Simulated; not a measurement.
## LaCr2Si2C: parallel and opposed starts

Wanted: the moments of LaCr2Si2C and the energy of each order that was tried.

Program: an electronic-structure code. Level of theory: PBEsol; plane-wave spin-polarised DFT, collinear, default PAW files, self-consistent single point. Results are calculated unless marked as measured.

### Step 1. The starting structure

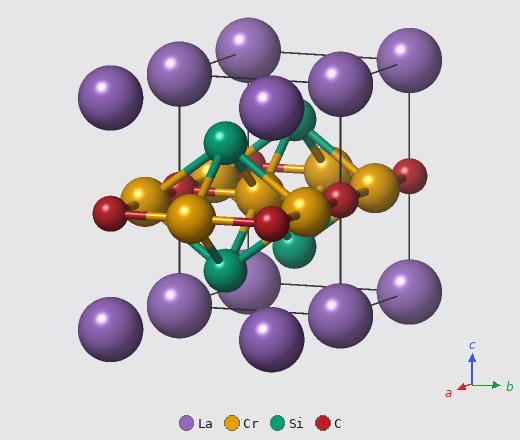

The cell as given, slightly off an axis (lanthanum purple, chromium orange, silicon teal, carbon red). 2×1×1 cells are drawn. Some periodic images of atoms are drawn too.

### Step 2. Order 1, typed as ferro ++

The density is converged from the given moments; the state reached depends on that start.

All moments start parallel, the simplest order.

Input file input.yaml:

```yaml
crystal:
  lattice:
    - [4.063, 0.0, 0.0]
    - [0.0, 4.063, 0.0]
    - [0.0, 0.0, 5.43]
  atoms:
    - { symbol: La, position: [0.0, 0.0, 0.0] }
    - { symbol: Cr, position: [0.0, 0.5, 0.5], spin: 2.5 }
    - { symbol: Cr, position: [0.5, 0.0, 0.5], spin: 2.5 }
    - { symbol: Si, position: [0.5, 0.5, 0.77530299] }
    - { symbol: Si, position: [0.5, 0.5, 0.22469701] }
    - { symbol: C, position: [0.0, 0.0, 0.5] }
magnetization:
  spin_polarized: true
kpoints:
  mp_grid: { grid: [12, 12, 8] }
hamiltonian:
  xc: pbesol
scf:
  occupations: { method: fermi_dirac, width: 0.1 }
checkpoint:
  write: ground.run
  compress: false
  write_wavefunctions: false
  write_every: 100000
```

Command:

```sh
$ dft run input.yaml --threads 8 --pin off --max-ram 15360MiB --backend cpu --events-out ev --progress --plain --runs-dir out
```

Numbers of over 12 decimals in the logs are rounded to 6 here.

The log of the run:

```text
Engine: dft, aarch64-unknown-linux-gnu
Pseudopotentials: kind: paw
Pseudopotential: La, paw, valence charge 11, recommended cutoff 420 eV (normal), La.paw
Pseudopotential: Cr, paw, valence charge 14, recommended cutoff 420 eV (normal), Cr.paw
Pseudopotential: Si, paw, valence charge 4, recommended cutoff 420 eV (normal), Si.paw
Pseudopotential: C, paw, valence charge 4, recommended cutoff 420 eV (normal), C.paw
Functional definition: PBEsol
  exchange = pbesol_x
  correlation = pbesol_c
Crystal: 6 atoms, lattice volume = 89.638 Å³
Basis set: ecut = 420 eV, 1787 PW (Γ)
Bands: 34, of which v1, the nominal top of the filled ones, is band 26 counted from 1 (25 counted from 0)
Symmetry: 16 space group operations
Space group: P4/mmm (ITA 123), of the structure as read, at distance tolerance 4.5e-5 Å
Magnetic group: BNS 123.339 (UNI 999), of the structure as read, at distance tolerance 4.5e-5 Å
k-points: 140 of 1152
Non-local potential: La, projectors of the file, l = 0: 3, l = 1: 2, l = 2: 2, l = 3: 3
Non-local potential: Cr, projectors of the file, l = 0: 3, l = 1: 2, l = 2: 3, l = 3: 1
Non-local potential: Si, projectors of the file, l = 0: 2, l = 1: 2, l = 2: 2
Non-local potential: C, projectors of the file, l = 0: 2, l = 1: 2, l = 2: 1
PAW form: soft (Blöchl's): semilocal exchange-correlation on the pseudo side does not see the compensation charge
PAW frozen core: La, regenerated for the run's functional, and the local potential with it (the file was generated under x = pbe(κ = 0.804, μ = 0.219515), c = pbe(β = 0.066725))
PAW frozen core: Cr, regenerated for the run's functional, and the local potential with it (the file was generated under x = pbe(κ = 0.804, μ = 0.219515), c = pbe(β = 0.066725))
PAW frozen core: Si, regenerated for the run's functional, and the local potential with it (the file was generated under x = pbe(κ = 0.804, μ = 0.219515), c = pbe(β = 0.066725))
PAW frozen core: C, regenerated for the run's functional, and the local potential with it (the file was generated under x = pbe(κ = 0.804, μ = 0.219515), c = pbe(β = 0.066725))
PAW one-centre angular grid: La, 590 points (default); XC on 64 Gauss nodes
PAW one-centre angular grid: Cr, 590 points (default); XC on 64 Gauss nodes
PAW one-centre angular grid: Si, 110 points (default); XC on 64 Gauss nodes
PAW one-centre angular grid: C, 110 points (default); XC on 64 Gauss nodes
Initial density: superposition of atomic densities (chi_scale 0.1, normalization cell, long waves kept (reshape's long-wave potential 0.03 eV rms))
Starting moments: Σ|m| = 5 μB on 2 of 6 sites
Initial wavefunctions: pseudopotential atomic-orbital guess
Functional: x = pbesol(κ = 0.804, μ = 0.123457), c = pbesol(β = 0.046)
SCF iter   1: F=—  HF=-14351.528857 eV  |F-HF|=—  |Δ(HF+E_count)|=         —  Δρ=2.04e-1 (↑2.04e-1 ↓7.20e-2)  dr2=9.61e1  dr2_m=4.19e0  M=1.762 μB ∫|m|=2.002 μB  β_m=0.30  ethr=3.10e-3  ⟨swp⟩=5.9  Hψ=36652  notcnv=0
Mixer restart at iter 1: flushing history
preconditioner: auto → Kerker (q_TF=auto, 2.484 Å⁻¹)  [metal: Δε(μ)=0.007 eV  Ē_g=8.095 eV  σ=0.100 eV  W_gap=0.02  n_scr=28 (ndim 8)  ℏωp=22.5 eV  f_vac=0.000  D(μ)=2.94/eV (n_scr^D=20)]
spin=Collinear: Kerker preconditioning applied to the charge; magnetization (m = ρ↑ − ρ↓) channel mixes plain (no charge-response kernel on spin).
SCF iter   2: F=—  HF=-14352.960717 eV  |F-HF|=—  |Δ(HF+E_count)|=    1.43e0  Δρ=5.78e-2 (↑5.78e-2 ↓2.70e-2)  dr2=5.73e0  dr2_m=1.10e0  M=1.665 μB ∫|m|=2.149 μB  β_m=0.33  ethr=3.10e-3  ⟨swp⟩=6.8  Hψ=36981  notcnv=0  defer=11
SCF iter   3: F=—  HF=-14351.540639 eV  |F-HF|=—  |Δ(HF+E_count)|=    1.42e0  Δρ=2.45e-2 (↑2.45e-2 ↓2.38e-2)  dr2=1.04e0  dr2_m=3.07e-1  M=1.787 μB ∫|m|=2.231 μB  β_m=0.59  ethr=3.10e-3  ⟨swp⟩=5.3  Hψ=24310  notcnv=0  defer=10
SCF iter   4: F=—  HF=-14351.893712 eV  |F-HF|=—  |Δ(HF+E_count)|=   3.53e-1  Δρ=1.20e-2 (↑5.80e-3 ↓1.20e-2)  dr2=3.59e-1  dr2_m=1.51e-2  M=1.622 μB ∫|m|=2.107 μB  β_m=0.78  ethr=2.04e-3  ⟨swp⟩=5.7  Hψ=25235  notcnv=0  defer=28
SCF iter   5: F=—  HF=-14352.104752 eV  |F-HF|=—  |Δ(HF+E_count)|=   2.11e-1  Δρ=8.65e-3 (↑6.69e-3 ↓8.65e-3)  dr2=3.51e-1  dr2_m=2.02e-3  M=1.585 μB ∫|m|=2.085 μB  β_m=0.89  ethr=7.05e-4  ⟨swp⟩=4.1  Hψ=14553  notcnv=0  defer=16
SCF iter   6: F=—  HF=-14352.151989 eV  |F-HF|=—  |Δ(HF+E_count)|=   4.72e-2  Δρ=2.80e-3 (↑2.75e-3 ↓2.80e-3)  dr2=1.90e-2  dr2_m=4.61e-3  M=1.527 μB ∫|m|=2.017 μB  β_m=0.89  ethr=6.88e-4  ⟨swp⟩=4.5  Hψ=16943  notcnv=0  defer=26
SCF iter   7: F=—  HF=-14352.149371 eV  |F-HF|=—  |Δ(HF+E_count)|=         —  Δρ=1.84e-3 (↑8.51e-4 ↓1.84e-3)  dr2=8.64e-3  dr2_m=8.42e-4  M=1.523 μB ∫|m|=2.012 μB  β_m=0.89  ethr=3.73e-5  ⟨swp⟩=2.9  Hψ=16928  notcnv=0  defer=8
Mixer restart at iter 7: flushing history
SCF iter   8: F=—  HF=-14352.152057 eV  |F-HF|=—  |Δ(HF+E_count)|=   2.69e-3  Δρ=1.48e-3 (↑1.48e-3 ↓5.63e-4)  dr2=1.99e-3  dr2_m=5.49e-4  M=1.492 μB ∫|m|=1.987 μB  β_m=0.94  ethr=1.69e-5  ⟨swp⟩=2.5  Hψ=15514  notcnv=0  defer=10
SCF iter   9: F=—  HF=-14352.151891 eV  |F-HF|=—  |Δ(HF+E_count)|=   1.66e-4  Δρ=9.35e-4 (↑9.35e-4 ↓8.16e-4)  dr2=3.10e-3  dr2_m=4.71e-6  M=1.497 μB ∫|m|=1.989 μB  β_m=0.77  ethr=3.90e-6  ⟨swp⟩=2.2  Hψ=18720  notcnv=0  defer=1
SCF iter  10: F=—  HF=-14352.151219 eV  |F-HF|=—  |Δ(HF+E_count)|=   6.72e-4  Δρ=6.04e-4 (↑6.04e-4 ↓2.62e-4)  dr2=7.86e-4  dr2_m=2.58e-5  M=1.480 μB ∫|m|=1.970 μB  β_m=0.88  ethr=3.90e-6  ⟨swp⟩=2.2  Hψ=16961  notcnv=0
SCF iter  11: F=—  HF=-14352.151474 eV  |F-HF|=—  |Δ(HF+E_count)|=   2.55e-4  Δρ=3.65e-4 (↑3.65e-4 ↓5.09e-5)  dr2=1.62e-4  dr2_m=2.40e-5  M=1.479 μB ∫|m|=1.967 μB  β_m=0.94  ethr=1.54e-6  ⟨swp⟩=2.0  Hψ=11875  notcnv=0
SCF iter  12: F=—  HF=-14352.151473 eV  |F-HF|=—  |Δ(HF+E_count)|=   1.43e-6  Δρ=1.66e-4 (↑1.66e-4 ↓1.93e-5)  dr2=3.61e-5  dr2_m=5.37e-6  M=1.475 μB ∫|m|=1.961 μB  β_m=0.97  ethr=3.18e-7  ⟨swp⟩=1.5  Hψ=10704  notcnv=0
SCF iter  13: F=—  HF=-14352.151474 eV  |F-HF|=—  |Δ(HF+E_count)|=   1.13e-6  Δρ=4.63e-5 (↑4.63e-5 ↓1.45e-5)  dr2=4.31e-6  dr2_m=2.38e-7  M=1.472 μB ∫|m|=1.956 μB  β_m=0.99  ethr=7.09e-8  ⟨swp⟩=1.7  Hψ=11579  notcnv=0
SCF iter  14: F=—  HF=-14352.151474 eV  |F-HF|=—  |Δ(HF+E_count)|=   1.76e-7  Δρ=3.34e-6 (↑3.34e-6 ↓3.12e-6)  dr2=4.63e-8  dr2_m=1.08e-9  M=1.472 μB ∫|m|=1.955 μB  β_m=0.99  ethr=8.45e-9  ⟨swp⟩=2.0  Hψ=12219  notcnv=0
SCF iter  15: F=-14352.151474 eV  HF=-14352.151474 eV  |F-HF|=5.34e-9  |Δ(HF+E_count)|=   2.20e-9  Δρ=1.22e-6 (↑1.22e-6 ↓1.09e-6)  dr2=5.91e-9  dr2_m=3.19e-11  M=1.472 μB ∫|m|=1.955 μB  ethr=9.08e-11  ⟨swp⟩=1.2  Hψ=24086  notcnv=0
SCF 1 converged in 15 iterations: F = -14352.151474 eV  dr2 = 5.91e-9
  greatest PAW one-centre occupation: 1.000 electrons in one spin orbital (limit 2), on the Cr atom at site 1 (counted from 0), in its partial waves of l = 0
SCF converged after 15 iterations
Magnetization: 1.4716 μB (26.2358 up, 24.7642 down)
Absolute magnetization: 1.9559 μB (∫|ρ↑−ρ↓|, with the PAW one-centre terms)
Spin contamination: 0.0817 ħ² per cell (⟨S²⟩ above its minimum at these occupations)
Per-site moments (μB) at R_I (Å): [(-0.014137, 1.119937), (0.698176, 0.83799375), (0.698176, 0.83799375), (-0.028052, 1.006586), (-0.028052, 1.006586), (-0.094750, 0.83799375)]
Free energy (F): -14352.151474 eV
Harris-Foulkes:  -14352.151474 eV  (|F-HF|=5.34e-9)
Internal energy: -14351.999478 eV  (E = F + TS)
E sigma→0 (E₀):  -14352.075476 eV
Entropy (-TS):   -0.151996 eV (-25.333 meV/atom)
Fermi energy:    13.440453 eV
--- Per-component energies (eV) ---
  E_band       = -376.139429
  E_kinetic    = 1047.873043
  E_local      = -4395.848591  (includes V_loc(G=0)·N_el)
  E_nonlocal   = 335.396993
  E_hartree    = 1924.239841
  E_xc         = -575.296860
  E_vxc        = -658.889114  (∫ρ·V_xc dr)
  E_paw        = -8755.493209  (= ΣΔE_a)
  E_vpaw       = -553.157690  (= ΣTr[D̂ρ^β])
  E_aug_tail   = 0.000608  (compensation charges beyond the density's cutoff)
  E_ewald      = -3933.445033
  E_core_change = 0.573730  (= ΣΔE_core)
  E_smearing   = -0.151996  (= −TS)
  E_closure    = 0.000000  (closes the sum)
  Σ components = -14352.151474   (vs F -14352.151474, Δ=0.00e0)
```

It took 13 s on 8 threads of Arm Neoverse V2, shared host; peak memory 1 GiB.

Site moment by atom:

```csv
atom,site moment (μB)
La1,-0.014
Cr2,0.698
Cr3,0.698
Si4,-0.028
Si5,-0.028
C6,-0.095
```

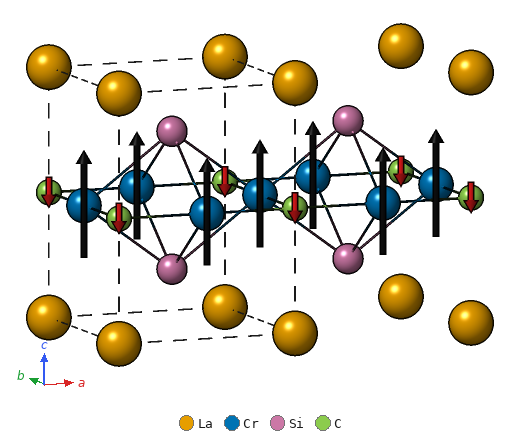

Site moment as arrows, the longest 0.698 μB. Up and down stand for the sign. Arrows give size and sign along the axis of quantisation, drawn up and down the page. Each arrow also spans its atom, so small moments look longer than they are. The two directions have two colours. 2×1×1 cells are drawn. Some periodic images of atoms are drawn too.

The run ends ferromagnetic, with moments up to 0.698 μB.

### Step 3. Start 2: antiferro +−

Opposed moments come next; the k mesh has the same density, so that energies compare.

input.yaml, as its differences from that of step 2:

```diff
@@ -8,3 +8,3 @@
     - { symbol: Cr, position: [0.0, 0.5, 0.5], spin: 2.5 }
-    - { symbol: Cr, position: [0.5, 0.0, 0.5], spin: 2.5 }
+    - { symbol: Cr, position: [0.5, 0.0, 0.5], spin: -2.5 }
     - { symbol: Si, position: [0.5, 0.5, 0.77530299] }
```

The log of the run:

```text
[...]
Crystal: 6 atoms, lattice volume = 89.638 Å³
Basis set: ecut = 420 eV, 1787 PW (Γ)
Bands: 34, of which v1, the nominal top of the filled ones, is band 26 counted from 1 (25 counted from 0)
Symmetry: 8 space group operations
[...]
k-points: 245 of 1152
[...]
Starting moments: Σ|m| = 5 μB on 2 of 6 sites
Starting magnetic order: altermagnet, d-wave, planar spin-momentum locking; spin-degenerate planes through Γ normal to [1 -1 0], [1 1 0] of the run's lattice
[...]
SCF iter   1: F=—  HF=-14351.727881 eV  |F-HF|=—  |Δ(HF+E_count)|=         —  Δρ=1.49e-1 (↑1.49e-1 ↓1.49e-1)  dr2=9.50e1  dr2_m=3.47e0  M=-0.000 μB ∫|m|=2.171 μB  β_m=0.30  ethr=3.10e-3  ⟨swp⟩=5.8  Hψ=64604  notcnv=0
[...]
SCF iter  45: F=-14352.151474 eV  HF=-14352.151474 eV  |F-HF|=2.24e-10  |Δ(HF+E_count)|=  6.00e-11  Δρ=3.98e-7 (↑1.78e-7 ↓3.98e-7)  dr2=2.50e-10  dr2_m=4.87e-11  M=1.472 μB ∫|m|=1.955 μB  ethr=8.12e-12  ⟨swp⟩=1.0  Hψ=45641  notcnv=0
SCF 1 converged in 45 iterations: F = -14352.151474 eV  dr2 = 2.50e-10
[...]
at 2 of the mixer's solves, the last at iteration 23, it left a direction of its history that read negative out of its fit and stepped the other way along it
WARN: the starting moments were not kept: 1 of 2 ended reversed and 1 kept their direction, counting a site from 0.1 of the cell's largest site moment. The largest reversed, site 2 (counted from 0, in the order of the report's site_moments_mub), started with -2.5 μB and closes at +7.0e-1 μB in its sphere. The starting moments cancel, and the net magnetisation is 1.5e0 μB in size, over 0.1 of its absolute magnetisatio [...]
SCF converged after 45 iterations
Magnetization: 1.4716 μB (26.2358 up, 24.7642 down)
Absolute magnetization: 1.9559 μB (∫|ρ↑−ρ↓|, with the PAW one-centre terms)
[...]
Per-site moments (μB) at R_I (Å): [(-0.014137, 1.119937), (0.698156, 0.83799375), (0.698192, 0.83799375), (-0.028052, 1.006586), (-0.028052, 1.006586), (-0.094751, 0.83799375)]
Free energy (F): -14352.151474 eV
[...]
Internal energy: -14351.999479 eV  (E = F + TS)
E sigma→0 (E₀):  -14352.075476 eV
Entropy (-TS):   -0.151995 eV (-25.332 meV/atom)
Fermi energy:    13.440439 eV
[...]
```

Run time: 79 s. Hardware: 8 threads; peak memory 1.4 GiB.

Site moment by atom:

```csv
atom,site moment (μB)
La1,-0.014
Cr2,0.698
Cr3,0.698
Si4,-0.028
Si5,-0.028
C6,-0.095
```

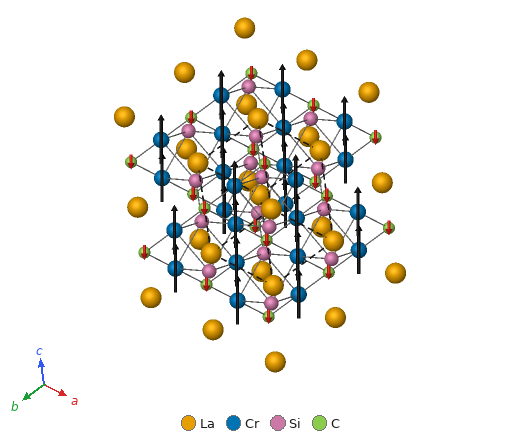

Site moment as arrows, the longest 0.698 μB. Up and down stand for the sign. Arrows give size and sign along the axis of quantisation, drawn up and down the page. Each arrow also spans its atom, so small moments look longer than they are. The two directions have two colours. 2×2×2 cells are drawn. Some periodic images of atoms are drawn too.

The run ends ferromagnetic, with moments up to 0.698 μB; some typed moments turned over.

### Step 4. Run 3 (antiferro q=(1/2,1/2,1/2) +−+−)

Wavevectors q are in fractions of the reciprocal vectors of the first cell as typed.

The cell is doubled to 12 atoms to hold this order.

input.yaml, the sections that differ from step 3:

```yaml
crystal:
  lattice:
    - [8.126, 0.0, 0.0]
    - [4.063, 4.063, 0.0]
    - [4.063, 0.0, 5.43]
  atoms:
    - { symbol: La, position: [0.0, 0.0, 0.0] }
    - { symbol: La, position: [0.5, 0.0, 0.0] }
    - { symbol: Cr, position: [0.5, 0.5, 0.5], spin: 2.5 }
    - { symbol: Cr, position: [0.0, 0.5, 0.5], spin: -2.5 }
    - { symbol: Cr, position: [0.0, 0.0, 0.5], spin: 2.5 }
    - { symbol: Cr, position: [0.5, 0.0, 0.5], spin: -2.5 }
    - { symbol: Si, position: [0.612348505, 0.5, 0.77530299] }
    - { symbol: Si, position: [0.112348505, 0.5, 0.77530299] }
    - { symbol: Si, position: [0.887651495, 0.5, 0.22469701] }
    - { symbol: Si, position: [0.387651495, 0.5, 0.22469701] }
    - { symbol: C, position: [0.75, 0.0, 0.5] }
    - { symbol: C, position: [0.25, 0.0, 0.5] }
kpoints:
  mp_grid: { grid: [11, 11, 11] }
# magnetization, hamiltonian, scf, checkpoint: as in step 3
```

The log of the run:

```text
[...]
Crystal: 12 atoms, lattice volume = 179.277 Å³
Basis set: ecut = 420 eV, 3571 PW (Γ)
Bands: 68, of which v1, the nominal top of the filled ones, is band 51 counted from 1 (50 counted from 0)
Symmetry: 8 space group operations
[...]
k-points: 216 of 1331
[...]
Starting moments: Σ|m| = 10 μB on 4 of 12 sites
[...]
Free energy (F): -28704.272004 eV
[...]
Internal energy: -28703.945345 eV  (E = F + TS)
E sigma→0 (E₀):  -28704.108675 eV
Entropy (-TS):   -0.326660 eV (-27.222 meV/atom)
Fermi energy:    13.427547 eV
[...]
[key lines of the parts left out:]
SCF converged after 14 iterations
Magnetization: 0.0000 μB (51.0000 up, 51.0000 down)
```

Run time: 67 s. Hardware: 8 threads; peak memory 3.3 GiB; 8.2 min of CPU time.

Site moment by atom:

```csv
atom,site moment (μB)
La1,0.000
La2,0.000
Cr3,0.322
Cr4,-0.322
Cr5,0.322
Cr6,-0.322
Si7,0.000
Si8,0.000
Si9,0.000
Si10,0.000
C11,0.000
C12,0.000
```

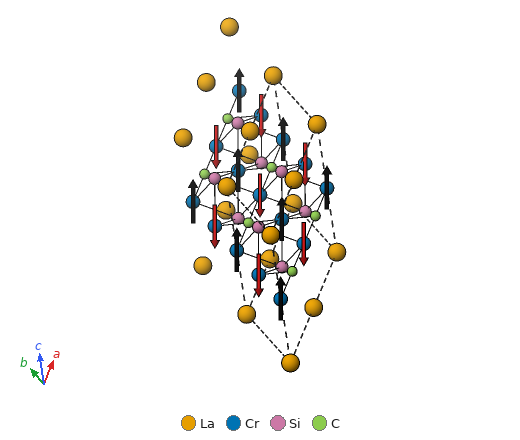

Site moment as arrows, the longest 0.322 μB. Up and down stand for the sign. Arrows give size and sign along the axis of quantisation, drawn up and down the page. The two directions have two colours. 1×2×1 cells are drawn. Some periodic images of atoms are drawn too.

The run ends antiferromagnetic, with moments up to 0.322 μB, 2.58 meV an atom above the first run in free energy.

### Step 5. Order 4, typed as antiferro q=(0,1/2,0) +−+−

This order needs a doubled cell of 12 atoms.

This run holds the same structure in another cell (a 8.126 → 4.063 Å, b 5.746 → 8.126 Å, c 6.782 → 5.430 Å, α 64.9 → 90.0°, β 53.2 → 90.0°, γ 45.0 → 90.0°).

input.yaml, the sections that differ from step 4:

```yaml
crystal:
  lattice:
    - [4.063, 0.0, 0.0]
    - [0.0, 8.126, 0.0]
    - [0.0, 0.0, 5.43]
  atoms:
    - { symbol: La, position: [0.0, 0.0, 0.0] }
    - { symbol: La, position: [0.0, 0.5, 0.0] }
    - { symbol: Cr, position: [0.0, 0.25, 0.5], spin: 2.5 }
    - { symbol: Cr, position: [0.0, 0.75, 0.5], spin: -2.5 }
    - { symbol: Cr, position: [0.5, 0.0, 0.5], spin: 2.5 }
    - { symbol: Cr, position: [0.5, 0.5, 0.5], spin: -2.5 }
    - { symbol: Si, position: [0.5, 0.25, 0.77530299] }
    - { symbol: Si, position: [0.5, 0.75, 0.77530299] }
    - { symbol: Si, position: [0.5, 0.25, 0.22469701] }
    - { symbol: Si, position: [0.5, 0.75, 0.22469701] }
    - { symbol: C, position: [0.0, 0.0, 0.5] }
    - { symbol: C, position: [0.0, 0.5, 0.5] }
kpoints:
  mp_grid: { grid: [12, 6, 8] }
# magnetization, hamiltonian, scf, checkpoint: as in step 4
```

The log of the run:

```text
Engine: dft, aarch64-unknown-linux-gnu
Pseudopotentials: kind: paw
Pseudopotential: La, paw, valence charge 11, recommended cutoff 420 eV (normal), La.paw
Pseudopotential: Cr, paw, valence charge 14, recommended cutoff 420 eV (normal), Cr.paw
Pseudopotential: Si, paw, valence charge 4, recommended cutoff 420 eV (normal), Si.paw
Pseudopotential: C, paw, valence charge 4, recommended cutoff 420 eV (normal), C.paw
Functional definition: PBEsol
  exchange = pbesol_x
  correlation = pbesol_c
Crystal: 12 atoms, lattice volume = 179.277 Å³
[...]
SCF 1 converged in 21 iterations: F = -28704.268310 eV  dr2 = 8.12e-9
[...]
Starting moments: Σ|m| = 10 μB on 4 of 12 sites; this step starts from the density that it was given
[...]
the translation (0, 0.5, 0) carries every atom to within crystal.symmetry.tolerance of an atom of its element with the starting moment reversed, but both spin channels are solved: the run starts from a saved state that isn't shown to keep it, or this solve from the single point that its walk made first
[...]
spin=Collinear: Kerker preconditioning applied to the charge; magnetization (m = ρ↑ − ρ↓) channel mixes plain (no charge-response kernel on spin).
```

The job ended after 5 min (8 threads; peak memory 6.1 GiB).

The run was cut off at the time limit after its SCF loop had closed; no result of it is taken.

[end of part 1 of 2]

[Logs and program files are shortened in this print: banners, set-up blocks, solver, clock and traceback lines can be left out without a mark of their own.]

[Logs are printed without paths, hosts, clocks, repeated set-up lines and the standing remarks that a program may print on its own settings, such as how far it seeks lower states.]

[Hosts, paths, dates, database ids (printed as entryN), source tags and the programs' standing remarks are cut or masked in the printed files.]

[Where a cell is said to come from a database of computed structures, the database is the Materials Project.]
